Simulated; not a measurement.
## AlCu: 5 runs along one coordinate

System: AlCu (2 atoms in the cell).
Method: DFT PBE, scalar-relativistic, plane waves, PAW, PAW set soft_1, no spin polarisation.

The 5 runs differ only in the geometry, by an even scaling of the cell at fixed fractional positions. The structure derives from a Materials Project entry.

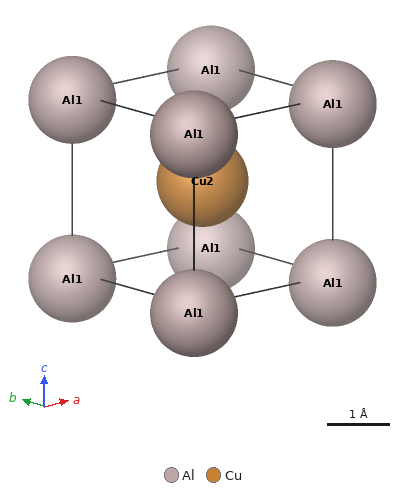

Figure 1. The structure of run 3 (spheres-only view of the cell of the calculation, set on other vectors, seen at an oblique angle; atoms are numbered from 1 in the order of the input).

## Input of run 3
```yaml
crystal:
  lattice:
    - [2.9924472083, 0.0, 0.0]
    - [0.0, 2.9924472083, 0.0]
    - [0.0, 0.0, 2.9924472083]
  atoms:
    - { symbol: Al, position: [-0.0407693074, 0.0, 0.0] }
    - { symbol: Cu, position: [0.5173105881, 0.5, 0.5] }
basis:
  ecutwfc: 520.0
kpoints:
  mp_grid: { grid: [14, 14, 14] }
hamiltonian:
  xc: pbe
  pseudopotentials: { kind: paw, paw: { folder: soft_1 } }
scf:
  occupations: { method: gaussian, width: 0.15 }
output:
  forces: true
  stress: true
  eigenvalues: true
```

Command:
```bash
dft run input.yaml --threads 1 --pin off --max-ram 2048MiB --backend cpu --events-out ev --progress --plain --runs-dir out
```

Run 2 differs from it as follows:
```diff
-    - [2.9924472083, 0.0, 0.0]
-    - [0.0, 2.9924472083, 0.0]
-    - [0.0, 0.0, 2.9924472083]
+    - [2.9424733399, 0.0, 0.0]
+    - [0.0, 2.9424733399, 0.0]
+    - [0.0, 0.0, 2.9424733399]
```

## Results, with one run withheld

| run | volume per atom (Å³) | free energy per atom, from the lowest run given (meV) | pressure (GPa) |
| --- | --- | --- | --- |
| 1 | 12.418 | 39.03 | 12.09 |
| 2 | 12.738 | ? | ? |
| 3 | 13.398 | 0.00 | 1.41 |
| 4 | 14.081 | 5.65 | −3.81 |
| 5 | 14.428 | 16.27 | −5.93 |

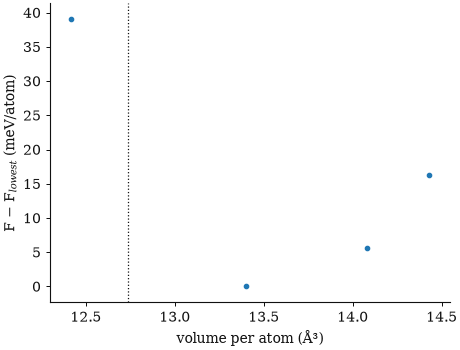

Figure 2. Free energy per atom of the runs given; the dotted line marks run 2.

Estimate the energy of run 2 from the others.

A quadratic polynomial in V^(−2/3) (the Birch–Murnaghan form), fitted to the 4 runs given, misses them by at most 0.10 meV per atom. With x = V^(−2/3) − 0.17599 Å⁻², it reads F = −0.72175 + 161.14 x + 3.458e+05 x² (meV per atom). At run 2 it gives 19.16 meV per atom, and the run itself gives 18.97. The slope of the fit gives a pressure −dF/dV of 8.07 GPa there, and the run prints 8.11 GPa. The fit has its minimum at 13.572 Å³ per atom, where V d²F/dV² gives 112 GPa. Cell shape and fractional positions are held, so this is the stiffness under even scaling; the relaxed bulk modulus wasn't computed.

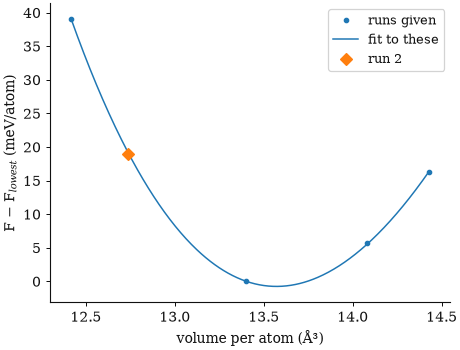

Figure 3. The fit and the withheld run.

## Output, shortened to warnings, some set-up lines, iterations and results (run 2)
```
Basis set: ecut = 520 eV, 691 PW (Γ), exchange–correlation on 48×48×48 points (8 copies of the dense FFT grid, shifted against one another)
Symmetry: 8 space group operations
k-points: 288 of 2744 (time reversal used)
Initial density: superposition of atomic densities (chi_scale 0.1, normalization cell, long waves kept (reshape's long-wave potential 0.00 eV rms))
[...]
SCF iter   1: F=—  HF=-7165.300753 eV  |F-HF|=—  |Δ(HF+E_count)|=         —  Δρ=3.26e-1  dr2=1.84e1  ethr=3.10e-3  ⟨swp⟩=4.0  Hψ=19250  notcnv=0
SCF iter   2: F=—  HF=-7163.625724 eV  |F-HF|=—  |Δ(HF+E_count)|=    1.68e0  Δρ=1.58e-1  dr2=4.92e0  ethr=3.10e-3  ⟨swp⟩=2.4  Hψ=10100  notcnv=0  defer=8
SCF iter   3: F=—  HF=-7162.975302 eV  |F-HF|=—  |Δ(HF+E_count)|=   6.50e-1  Δρ=5.57e-2  dr2=5.61e-1  ethr=3.10e-3  ⟨swp⟩=2.8  Hψ=8935  notcnv=0  defer=8
SCF iter   4: F=—  HF=-7162.882583 eV  |F-HF|=—  |Δ(HF+E_count)|=   9.27e-2  Δρ=1.11e-2  dr2=2.79e-2  ethr=2.55e-3  ⟨swp⟩=2.2  Hψ=7451  notcnv=0  defer=18
SCF iter   5: F=—  HF=-7162.880741 eV  |F-HF|=—  |Δ(HF+E_count)|=   1.84e-3  Δρ=4.99e-3  dr2=4.52e-3  ethr=1.27e-4  ⟨swp⟩=2.1  Hψ=6593  notcnv=0  defer=18
SCF iter   6: F=—  HF=-7162.880039 eV  |F-HF|=—  |Δ(HF+E_count)|=   7.02e-4  Δρ=1.87e-3  dr2=6.46e-4  ethr=2.05e-5  ⟨swp⟩=1.0  Hψ=5724  notcnv=0  defer=18
SCF iter   7: F=—  HF=-7162.879932 eV  |F-HF|=—  |Δ(HF+E_count)|=   1.07e-4  Δρ=5.12e-4  dr2=4.56e-5  ethr=2.93e-6  ⟨swp⟩=1.2  Hψ=4472  notcnv=0  defer=18
SCF iter   8: F=—  HF=-7162.879925 eV  |F-HF|=—  |Δ(HF+E_count)|=   7.64e-6  Δρ=2.58e-5  dr2=1.08e-7  ethr=2.07e-7  ⟨swp⟩=2.4  Hψ=5874  notcnv=0  defer=18
SCF iter   9: F=-7162.879925 eV  HF=-7162.879925 eV  |F-HF|=1.95e-10  |Δ(HF+E_count)|=   2.50e-9  Δρ=1.20e-6  dr2=3.32e-10  ethr=4.55e-10  ⟨swp⟩=5.1  Hψ=18139  notcnv=0
SCF 1 converged in 9 iterations: F = -7162.879925 eV  dr2 = 3.32e-10
SCF converged after 9 iterations
Free energy (F): -7162.879925 eV
Harris-Foulkes:  -7162.879925 eV  (|F-HF|=1.95e-10)
Internal energy: -7162.871987 eV  (E = F + TS)
E sigma→0 (E₀):  -7162.875956 eV
Entropy (-TS):   -0.007938 eV (-3.969 meV/atom)
Fermi energy:    13.800192 eV
--- Per-component energies (eV) ---
  E_band       = -421.415119
  E_kinetic    = 287.917511
  E_local      = -5587.873520  (includes V_loc(G=0)·N_el)
  E_nonlocal   = 896.308520
  E_hartree    = 2422.361141
  E_xc         = -108.578058
  E_vxc        = -120.803100  (∫ρ·V_xc dr)
  E_paw        = -2282.550611  (= ΣΔE_a)
  E_vpaw       = -741.688446  (= ΣTr[D̂ρ^β])
  E_aug_tail   = 0.000374  (compensation charges beyond the density's cutoff)
  E_ewald      = -2790.457344
  E_smearing   = -0.007938  (= −TS)
  E_closure    = -0.000000  (closes the sum)
  Σ components = -7162.879925   (vs F -7162.879925, Δ=0.00e0)
--- Forces (eV/Å), atoms counted from 1 ---
  atom   1  Al     0.84758239     0.00000000     0.00000000
  atom   2  Cu    -0.84759273    -0.00000000     0.00000000
  max |Σ_I F_I| component: 1.03e-5 eV/Å
--- Stress (GPa, compression-positive) ---
        7.079091      -0.000000       0.000000
       -0.000000       8.618173       0.000000
        0.000000       0.000000       8.618173
  P = ⅓ Tr σ = 8.1051 GPa (81.051 kbar)
```

Time and hardware: 5 timed runs behind this (PBE single point; inputs of 2 atoms) took 26 to 30 s of wall time each (median 30 s), on one thread of Arm Neoverse N1. The hosts were shared with other jobs. The program was a development build.
